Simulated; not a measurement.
# BClH₇NSi₂: one molecule under many settings

How do the results and run time of BClH₇NSi₂ respond when the settings are drawn wide?

Program: an electronic-structure code, Gaussian basis. Level of theory: the settings change from run to run. These are calculated values, not measurements.

## 1. The geometry

The geometry comes from an earlier relaxation with PBE0-D4 in a triple-zeta def2 set; it is a stationary point, not always the lowest conformer.

SMILES `BN([SiH3])[SiH2]Cl`, 12 atoms, charge 0, spin multiplicity 1.

Atoms are counted from 1 here; the program's logs count them from 0.

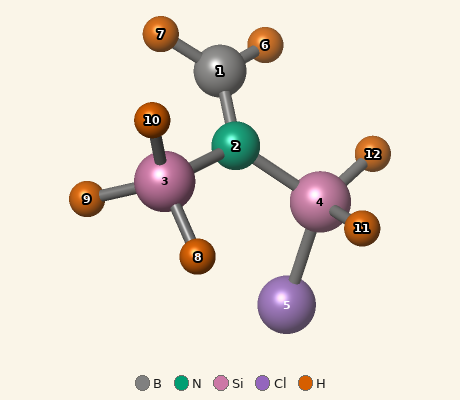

The geometry (boron grey, nitrogen teal, silicon pink, chlorine purple, hydrogen orange); atoms are numbered from 1 in the order of the file.

## 2. SPW92/6-31G*

Options: charge +1, multiplicity 2.

File in.yaml:

```yaml
crystal:
  periodic: [false, false, false]
  atoms:
    - {symbol: B, position_ang: [0.842441, 1.452626, -0.097470]}
    - {symbol: N, position_ang: [0.186135, 0.203056, -0.045693]}
    - {symbol: Si, position_ang: [0.127976, -0.626015, 1.507742]}
    - {symbol: Si, position_ang: [-0.583273, -0.463508, -1.449902]}
    - {symbol: Cl, position_ang: [-2.622661, -0.462628, -1.196015]}
    - {symbol: H, position_ang: [0.880611, 2.073836, -1.120587]}
    - {symbol: H, position_ang: [1.362609, 1.879218, 0.897264]}
    - {symbol: H, position_ang: [-0.504359, -1.950915, 1.284475]}
    - {symbol: H, position_ang: [-0.677486, 0.153651, 2.477037]}
    - {symbol: H, position_ang: [1.504584, -0.803764, 2.027422]}
    - {symbol: H, position_ang: [-0.184623, -1.877323, -1.625436]}
    - {symbol: H, position_ang: [-0.254955, 0.366467, -2.624937]}
basis:
  gaussian: {orbitals: "6-31G*"}
total_charge: 1
magnetization: {spin_polarized: true, initial_magnetization: 1}
hamiltonian: {xc: {name: SPW92}}
```

Launch:

```sh
$ dft run in.yaml --threads 4 --pin off --events-out ev --progress --plain --max-ram 10444MiB
```

Log:

```text
Functional definition: SPW92
  name "SPW92"
  cite "Dirac, Proc. Camb. Phil. Soc. 26, 376 (1930) doi:10.1017/S0305004100016108"
  cite "Slater, Phys. Rev. 81, 385 (1951) doi:10.1103/PhysRev.81.385"
  cite "Perdew & Wang, Phys. Rev. B 45, 13244 (1992) doi:10.1103/PhysRevB.45.13244"
  exchange = slater_x
  correlation = pw_c
1272 factors; their error is unknown
mean field evaluation 1: about -30407.7958 eV, gradient 5.9e1 eV
mean field evaluation 2: about -30289.6878 eV, gradient 1.3e2 eV
mean field evaluation 4: about -30418.6514 eV, gradient 2.5e1 eV
mean field evaluation 8: about -30423.7937 eV, gradient 7.2e0 eV
mean field evaluation 16: about -30424.3252 eV, gradient 2.5e-1 eV
mean field evaluation 32: about -30423.6465 eV, gradient 6.5e0 eV
mean field evaluation 64: about -30424.2734 eV, gradient 2.7e-4 eV
mean field -30424.32695579 eV, -1118.0733932759 hartree, gradient 4.3e-6 eV, S^2 0.751023; 8 other end points of the search recorded, 0 dependent functions left out
reference -30424.32699385 eV, -1118.0733946746 hartree; 32, 31 occupied and 69, 70 virtual orbitals, 1272 factors
Total energy: -30424.32699385 eV, -1118.0733946746 hartree
```

It took 4.1 s on 4 threads of Intel Xeon at 2.80GHz, shared host; peak memory 0.28 GiB.

⟨S²⟩ 0.751.

## 3. B3LYP/cc-pVDZ

This run has atoms shaken by 0.15 Å, a grid of angular degree 11, D3(BJ) with three-body dispersion.

File in.yaml:

```yaml
crystal:
  periodic: [false, false, false]
  atoms:
    - {symbol: B, position_ang: [1.094792, 1.624733, 0.271002]}
    - {symbol: N, position_ang: [0.308559, 0.275438, 0.183373]}
    - {symbol: Si, position_ang: [0.156101, -0.728399, 1.212917]}
    - {symbol: Si, position_ang: [-0.434157, -0.325828, -1.838742]}
    - {symbol: Cl, position_ang: [-2.403180, -0.828224, -1.379563]}
    - {symbol: H, position_ang: [1.026401, 1.982339, -1.090282]}
    - {symbol: H, position_ang: [1.345509, 1.880151, 1.006562]}
    - {symbol: H, position_ang: [-0.520823, -2.002975, 1.443439]}
    - {symbol: H, position_ang: [-0.548880, 0.133801, 2.104193]}
    - {symbol: H, position_ang: [1.353047, -0.783346, 1.919844]}
    - {symbol: H, position_ang: [-0.475682, -2.007745, -1.556071]}
    - {symbol: H, position_ang: [-0.336391, 0.396700, -2.500631]}
basis:
  gaussian: {orbitals: cc-pVDZ, final_grid: {core_spheres: 5, valence_spheres: 4, degree: 11}}
hamiltonian: {xc: {name: B3LYP}, dispersion: d3bjatm}
output: {forces: true}
```

The command is unchanged.

Log:

```text
Functional definition: B3LYP
  name "B3LYP"
  cite "Stephens, Devlin, Chabalowski & Frisch, J. Phys. Chem. 98, 11623 (1994) doi:10.1021/j100096a001"
  cite "Becke, Phys. Rev. A 38, 3098 (1988) doi:10.1103/PhysRevA.38.3098"
  cite "Lee, Yang & Parr, Phys. Rev. B 37, 785 (1988) doi:10.1103/PhysRevB.37.785"
  cite "Vosko, Wilk & Nusair, Can. J. Phys. 58, 1200 (1980) doi:10.1139/p80-159"
  parameter a0 = 0.2
  parameter ax = 0.72
  parameter ac = 0.81
  exchange = (1 - a0 - ax)*slater_x + ax*b88_x + a0*exact_x
  correlation = (1 - ac)*vwn_rpa_c + ac*lyp_c
1127 factors; integrals over basis functions are off by at most 1.1e-3 eV
mean field evaluation 1: about -30536.8587 eV, gradient 6.5e1 eV
mean field evaluation 2: about -30460.1707 eV, gradient 1.5e2 eV
mean field evaluation 4: about -30546.4992 eV, gradient 6.5e0 eV
mean field evaluation 8: about -30546.8158 eV, gradient 9.1e-1 eV
mean field evaluation 16: about -30546.8186 eV, gradient 1.0e-4 eV
mean field -30546.81864814 eV, -1122.5748799417 hartree, gradient 1.9e-5 eV, S^2 0.000000; 0 other end points of the search recorded, 0 dependent functions left out
the calculation of the forces begins
reference -30546.81892306 eV, -1122.5748900451 hartree; 32, 32 occupied and 85, 85 virtual orbitals, 1127 factors
Total energy: -30547.45640420 eV, -1122.5983170449 hartree
Atom 0 at     1.094792     1.624733     0.271002 Å, force   -11.431617   -11.992786   -28.155055 eV/Å
Atom 1 at     0.308559     0.275438     0.183373 Å, force     2.678187    12.582133   -16.365112 eV/Å
Atom 2 at     0.156101    -0.728399     1.212917 Å, force    -2.393751    -9.426698    12.480655 eV/Å
Atom 3 at    -0.434157    -0.325828    -1.838742 Å, force    -2.587698   -24.227087    25.055415 eV/Å
Atom 4 at    -2.403180    -0.828224    -1.379563 Å, force    -1.700535     1.158765    -0.083885 eV/Å
Atom 5 at     1.026401     1.982339    -1.090282 Å, force     0.843862     0.454617     2.964535 eV/Å
Atom 6 at     1.345509     1.880151     1.006562 Å, force     8.760799     8.975111    23.977065 eV/Å
Atom 7 at    -0.520823    -2.002975     1.443439 Å, force    -0.351018    -0.779163    -1.040248 eV/Å
Atom 8 at    -0.548880     0.133801     2.104193 Å, force    -1.420064     0.388308     1.939709 eV/Å
Atom 9 at     1.353047    -0.783346     1.919844 Å, force     2.352618    -0.903803     1.136442 eV/Å
Atom 10 at    -0.475682    -2.007745    -1.556071 Å, force     1.990486     1.871246    -1.294394 eV/Å
Atom 11 at    -0.336391     0.396700    -2.500631 Å, force     3.258731    21.899355   -20.615126 eV/Å
Dipole moment:     0.237631     0.014446    -0.769519 e Å
```

It took 1.3 s on 4 threads of Intel Xeon at 2.80GHz, shared host; peak memory 0.27 GiB.

Largest force 34.949 eV/Å, dipole 3.87 D.

## 4. B97/x2c-TZVPPall

Options: charge +1, multiplicity 2.

File in.yaml:

```yaml
crystal:
  periodic: [false, false, false]
  atoms:
    - {symbol: B, position_ang: [0.842441, 1.452626, -0.097470]}
    - {symbol: N, position_ang: [0.186135, 0.203056, -0.045693]}
    - {symbol: Si, position_ang: [0.127976, -0.626015, 1.507742]}
    - {symbol: Si, position_ang: [-0.583273, -0.463508, -1.449902]}
    - {symbol: Cl, position_ang: [-2.622661, -0.462628, -1.196015]}
    - {symbol: H, position_ang: [0.880611, 2.073836, -1.120587]}
    - {symbol: H, position_ang: [1.362609, 1.879218, 0.897264]}
    - {symbol: H, position_ang: [-0.504359, -1.950915, 1.284475]}
    - {symbol: H, position_ang: [-0.677486, 0.153651, 2.477037]}
    - {symbol: H, position_ang: [1.504584, -0.803764, 2.027422]}
    - {symbol: H, position_ang: [-0.184623, -1.877323, -1.625436]}
    - {symbol: H, position_ang: [-0.254955, 0.366467, -2.624937]}
basis:
  gaussian: {orbitals: x2c-TZVPPall}
total_charge: 1
magnetization: {spin_polarized: true, initial_magnetization: 1}
hamiltonian: {xc: {name: B97}}
```

Launched as before.

Log:

```text
Functional definition: B97
  name "B97"
  cite "Becke, J. Chem. Phys. 107, 8554 (1997) doi:10.1063/1.475007"
  parameter cx = 0.1943
  parameter cx0 = 0.8094
  parameter cx1 = 0.5073
  parameter cx2 = 0.7481
  parameter css0 = 0.1737
  parameter css1 = 2.3487
  parameter css2 = -2.4868
  parameter cos0 = 0.9454
  parameter cos1 = 0.7471
  parameter cos2 = -4.5961
  exchange = spin_sum(e_x_unif_s*poly(b97_u_x, cx0, cx1, cx2)) + cx*exact_x
  correlation = spin_sum(e_c_pw_same_spin*poly(b97_u_same, css0, css1, css2))
      + integral(e_c_pw_opposite_spin*poly(b97_u_opposite, cos0, cos1, cos2))
1639 factors; their error is unknown
mean field evaluation 1: about -30606.5413 eV, gradient 5.8e1 eV
mean field evaluation 2: about -30540.8280 eV, gradient 1.1e2 eV
mean field evaluation 4: about -30617.9251 eV, gradient 2.0e1 eV
mean field evaluation 8: about -30620.9781 eV, gradient 6.3e-1 eV
mean field evaluation 16: about -30621.0286 eV, gradient 2.0e-1 eV
mean field evaluation 32: about -30621.0291 eV, gradient 6.1e-4 eV
mean field evaluation 64: about -30620.3778 eV, gradient 7.8e0 eV
mean field -30621.02907003 eV, -1125.3020626446 hartree, gradient 7.7e-6 eV, S^2 0.755876; 9 other end points of the search recorded, 0 dependent functions left out
reference -30621.02910197 eV, -1125.3020638184 hartree; 32, 31 occupied and 254, 255 virtual orbitals, 1639 factors
Total energy: -30621.02910197 eV, -1125.3020638184 hartree
Relativity: scalar
```

It took 59 s on 4 threads of Intel Xeon at 2.80GHz, shared host; peak memory 1.8 GiB.

⟨S²⟩ 0.756.

## 5. RPA/aug-cc-pVTZ

in.yaml: that of step 4 with these lines changed.

```diff
@@ -16,5 +16,4 @@
 basis:
-  gaussian: {orbitals: x2c-TZVPPall}
-total_charge: 1
-magnetization: {spin_polarized: true, initial_magnetization: 1}
-hamiltonian: {xc: {name: B97}}
+  gaussian: {orbitals: aug-cc-pVTZ}
+hamiltonian: {xc: {name: HF}}
+correlation: {method: rpa}
```

Launched as before.

Log:

```text
Functional definition: HF
  name "HF"
  cite "Fock, Z. Phys. 61, 126 (1930) doi:10.1007/BF01340294"
  parent pbe
  exchange = exact_x
  correlation = 0
2241 factors; integrals over basis functions are off by at most 1.2e-3 eV
mean field evaluation 1: about -30493.5830 eV, gradient 4.1e1 eV
mean field evaluation 2: about -30493.8162 eV, gradient 4.1e1 eV
mean field evaluation 4: about -30498.0374 eV, gradient 4.6e0 eV
mean field evaluation 8: about -30498.1178 eV, gradient 2.0e-1 eV
mean field evaluation 16: about -30498.1180 eV, gradient 2.8e-6 eV
mean field -30498.11798913 eV, -1120.7851637336 hartree, gradient 2.8e-6 eV, S^2 0.000000; 0 other end points of the search recorded, 0 dependent functions left out
17 core orbitals not correlated: weight in the atoms' cores, before any rotation towards them, 1.000 or more for the frozen orbitals, at most 0.000 for the correlated occupied ones
reference -30498.11798913 eV, -1120.7851637336 hartree; 15, 15 occupied and 371, 371 virtual orbitals, 2241 factors
Total energy: -30524.29601563 eV, -1121.7471884636 hartree
```

Run time: 14 s. Hardware: 4 threads of Intel Xeon at 2.80GHz, shared host; peak memory 2.2 GiB.

## 6. B2GP-PLYP/aug-cc-pVTZ

Set apart from the defaults: density fitting with cc-pVTZ-jkfit.

in.yaml: that of step 5 with these lines changed.

```diff
@@ -16,4 +16,4 @@
 basis:
-  gaussian: {orbitals: aug-cc-pVTZ}
-hamiltonian: {xc: {name: HF}}
-correlation: {method: rpa}
+  gaussian: {orbitals: aug-cc-pVTZ, fitting: {mean_field: cc-pVTZ-jkfit}}
+hamiltonian: {xc: {name: B2GP-PLYP}}
+output: {forces: true}
```

The command is unchanged.

Log:

```text
Functional definition: B2GP-PLYP
  name "B2GP-PLYP"
  cite "Karton, Tarnopolsky, Lamère, Schatz & Martin, J. Phys. Chem. A 112, 12868 (2008) doi:10.1021/jp801805p"
  cite "Becke, Phys. Rev. A 38, 3098 (1988) doi:10.1103/PhysRevA.38.3098"
  cite "Lee, Yang & Parr, Phys. Rev. B 37, 785 (1988) doi:10.1103/PhysRevB.37.785"
  parameter a = 0.65
  parameter c = 0.36
  exchange = (1 - a)*b88_x + a*exact_x
  correlation = (1 - c)*lyp_c + c*(mp2_os + mp2_ss)
731 factors; integrals over basis functions are off by at most 7.3e-1 eV
mean field evaluation 1: about -30534.2369 eV, gradient 4.9e1 eV
mean field evaluation 2: about -30534.2361 eV, gradient 4.9e1 eV
mean field evaluation 4: about -30539.0312 eV, gradient 4.8e0 eV
mean field evaluation 8: about -30539.0863 eV, gradient 6.0e-2 eV
mean field evaluation 16: about -30539.0863 eV, gradient 4.2e-6 eV
mean field -30539.08627061 eV, -1122.2907203089 hartree, gradient 4.2e-6 eV, S^2 0.000000; 0 other end points of the search recorded, 0 dependent functions left out
17 core orbitals not correlated: weight in the atoms' cores, before any rotation towards them, 1.000 or more for the frozen orbitals, at most 0.000 for the correlated occupied ones
reference -30539.08643600 eV, -1122.2907263868 hartree; 15, 15 occupied and 371, 371 virtual orbitals, 731 factors
second order -23.91432966 eV of doubles, -0.00000000 eV of singles
the calculation of the forces begins
Total energy: -30547.69559468 eV, -1122.6071071327 hartree
Atom 0 at     0.842441     1.452626    -0.097470 Å, force     0.161514     0.310714    -0.020961 eV/Å
Atom 1 at     0.186135     0.203056    -0.045693 Å, force    -0.009614    -0.017233     0.006932 eV/Å
Atom 2 at     0.127976    -0.626015     1.507742 Å, force     0.006603    -0.149016     0.298891 eV/Å
Atom 3 at    -0.583273    -0.463508    -1.449902 Å, force     0.258633    -0.093321    -0.324778 eV/Å
Atom 4 at    -2.622661    -0.462628    -1.196015 Å, force    -0.255626    -0.003055     0.019803 eV/Å
Atom 5 at     0.880611     2.073836    -1.120587 Å, force     0.001270    -0.088871     0.166590 eV/Å
Atom 6 at     1.362609     1.879218     0.897264 Å, force    -0.077281    -0.056338    -0.160309 eV/Å
Atom 7 at    -0.504359    -1.950915     1.284475 Å, force     0.059600     0.120960     0.023670 eV/Å
Atom 8 at    -0.677486     0.153651     2.477037 Å, force     0.075499    -0.075003    -0.082241 eV/Å
Atom 9 at     1.504584    -0.803764     2.027422 Å, force    -0.130374     0.013757    -0.039761 eV/Å
Atom 10 at    -0.184623    -1.877323    -1.625436 Å, force    -0.047179     0.133200     0.007777 eV/Å
Atom 11 at    -0.254955     0.366467    -2.624937 Å, force    -0.043046    -0.095796     0.104387 eV/Å
Dipole moment:     0.210078    -0.121152     0.033836 e Å
```

Run time: 21 s. Hardware: 4 threads of Intel Xeon at 2.80GHz, shared host; peak memory 1.2 GiB.

Largest force 0.426 eV/Å, dipole 1.18 D.

## 7. wB97M-V/def2-TZVPD

Options: charge -1, multiplicity 2, atoms shaken by 0.03 Å, the search for lower states set to full.

File in.yaml:

```yaml
crystal:
  periodic: [false, false, false]
  atoms:
    - {symbol: B, position_ang: [0.789250, 1.426393, -0.114777]}
    - {symbol: N, position_ang: [0.211712, 0.251916, -0.013908]}
    - {symbol: Si, position_ang: [0.083000, -0.596704, 1.469775]}
    - {symbol: Si, position_ang: [-0.597852, -0.454221, -1.428128]}
    - {symbol: Cl, position_ang: [-2.633293, -0.424482, -1.255522]}
    - {symbol: H, position_ang: [0.851544, 2.074244, -1.092932]}
    - {symbol: H, position_ang: [1.348735, 1.849547, 0.926010]}
    - {symbol: H, position_ang: [-0.527153, -1.935620, 1.318475]}
    - {symbol: H, position_ang: [-0.679789, 0.197658, 2.491777]}
    - {symbol: H, position_ang: [1.528418, -0.783618, 2.013024]}
    - {symbol: H, position_ang: [-0.173378, -1.880553, -1.603186]}
    - {symbol: H, position_ang: [-0.324824, 0.378023, -2.587596]}
basis:
  gaussian: {orbitals: def2-TZVPD}
total_charge: -1
magnetization: {spin_polarized: true, initial_magnetization: 1}
hamiltonian: {xc: {name: wB97M-V}}
scf: {lower_state_search: full}
```

Same command.

Log:

```text
Functional definition: wB97M-V
  name "wB97M-V"
  cite "Mardirossian & Head-Gordon, J. Chem. Phys. 144, 214110 (2016) doi:10.1063/1.4952647"
  cite "Becke, J. Chem. Phys. 107, 8554 (1997) doi:10.1063/1.475007"
  cite "Vydrov & Van Voorhis, J. Chem. Phys. 133, 244103 (2010) doi:10.1063/1.3521275"
  # Of w^i u^j: cxij and so on, Table III.
  parameter omega = 0.3/bohr
  parameter cx = 0.15
  parameter cx01 = 1.007
  parameter cx10 = 0.259
  parameter css00 = 0.443
  parameter css04 = -1.437
  parameter css10 = -4.535
  parameter css20 = -3.390
  parameter css43 = 4.278
  parameter cos00 = 1.000
  parameter cos10 = 1.358
  parameter cos20 = 2.924
  parameter cos21 = -8.812
  parameter cos60 = -1.390
  parameter cos61 = 9.142
  parameter b = 6.0
  parameter c = 0.01
  gx(w, u) = 1 - cx + cx01*u + cx10*w
  gss(w, u) = css00 + css04*u^4 + css10*w + css20*w^2 + css43*w^4*u^3
  gos(w, u) = cos00 + cos10*w + (cos20 + cos21*u)*w^2 + (cos60 + cos61*u)*w^6
  exchange = spin_sum(e_x_unif_sr(omega)*gx(b97_w, b97_u_x)) + cx*exact_x_sr(omega) + exact_x_lr(omega)
  correlation = spin_sum(e_c_pw_mod_same_spin*gss(b97_w, b97_u_same))
      + integral(e_c_pw_mod_opposite_spin*gos(b97_w_opposite, b97_u_opposite)) + vv10(b, c)
1549 factors; their error is unknown
543 factors; integrals over basis functions are off by at most 4.0e-5 eV
mean field evaluation 1: about -30553.9609 eV, gradient 3.1e1 eV
mean field evaluation 2: about -30552.9134 eV, gradient 3.6e1 eV
mean field evaluation 4: about -30558.7952 eV, gradient 1.8e0 eV
mean field evaluation 8: about -30558.8275 eV, gradient 1.5e-1 eV
mean field evaluation 16: about -30558.8441 eV, gradient 1.2e-2 eV
mean field evaluation 32: about -30558.8442 eV, gradient 4.7e-4 eV
mean field evaluation 64: about -30558.4512 eV, gradient 3.8e0 eV
mean field evaluation 96: about -30492.4495 eV, gradient 1.0e2 eV
mean field evaluation 128: about -30558.7304 eV, gradient 2.8e0 eV
mean field -30558.84423263 eV, -1123.0168120205 hartree, gradient 1.0e-5 eV, S^2 0.752509; 10 other end points of the search recorded, 0 dependent functions left out
reference -30558.84430148 eV, -1123.0168145509 hartree; 33, 32 occupied and 236, 237 virtual orbitals, 1549 factors
Total energy: -30558.84430148 eV, -1123.0168145509 hartree
```

Run time: 2 min. Hardware: 4 threads of Intel Xeon at 2.80GHz, shared host; peak memory 2.3 GiB.

⟨S²⟩ 0.753.

## 8. BLYP/cc-pVTZ-DK

Options: D4 dispersion.

File in.yaml:

```yaml
crystal:
  periodic: [false, false, false]
  atoms:
    - {symbol: B, position_ang: [0.842441, 1.452626, -0.097470]}
    - {symbol: N, position_ang: [0.186135, 0.203056, -0.045693]}
    - {symbol: Si, position_ang: [0.127976, -0.626015, 1.507742]}
    - {symbol: Si, position_ang: [-0.583273, -0.463508, -1.449902]}
    - {symbol: Cl, position_ang: [-2.622661, -0.462628, -1.196015]}
    - {symbol: H, position_ang: [0.880611, 2.073836, -1.120587]}
    - {symbol: H, position_ang: [1.362609, 1.879218, 0.897264]}
    - {symbol: H, position_ang: [-0.504359, -1.950915, 1.284475]}
    - {symbol: H, position_ang: [-0.677486, 0.153651, 2.477037]}
    - {symbol: H, position_ang: [1.504584, -0.803764, 2.027422]}
    - {symbol: H, position_ang: [-0.184623, -1.877323, -1.625436]}
    - {symbol: H, position_ang: [-0.254955, 0.366467, -2.624937]}
basis:
  gaussian: {orbitals: cc-pVTZ-DK}
hamiltonian: {xc: {name: BLYP}, dispersion: d4}
```

Launched as before.

Log:

```text
Functional definition: BLYP
  name "BLYP"
  cite "Becke, Phys. Rev. A 38, 3098 (1988) doi:10.1103/PhysRevA.38.3098"
  cite "Lee, Yang & Parr, Phys. Rev. B 37, 785 (1988) doi:10.1103/PhysRevB.37.785"
  parameter beta = 0.0042
  parameter a = 0.04918
  parameter b = 0.132
  parameter c = 0.2533
  parameter d = 0.349
  exchange = b88_x(beta = beta)
  correlation = lyp_c(a = a, b = b, c = c, d = d)
1627 factors; their error is unknown
mean field evaluation 1: about -30624.3515 eV, gradient 7.2e1 eV
mean field evaluation 2: about -30584.1991 eV, gradient 1.4e2 eV
mean field evaluation 4: about -30634.4966 eV, gradient 1.0e1 eV
mean field evaluation 8: about -30634.7626 eV, gradient 1.9e-1 eV
mean field evaluation 16: about -30634.6893 eV, gradient 3.9e-4 eV
mean field -30634.68934914 eV, -1125.8040686427 hartree, gradient 5.0e-5 eV, S^2 0.000000; 0 other end points of the search recorded, 0 dependent functions left out
reference -30634.68977748 eV, -1125.8040843837 hartree; 32, 32 occupied and 228, 228 virtual orbitals, 1627 factors
Total energy: -30635.42356971 eV, -1125.8310507509 hartree
Relativity: scalar
```

Wall time 2.5 s (4 threads of Intel Xeon at 2.80GHz, shared host); peak memory 0.41 GiB.

(Part 1 of 2 ends here.)
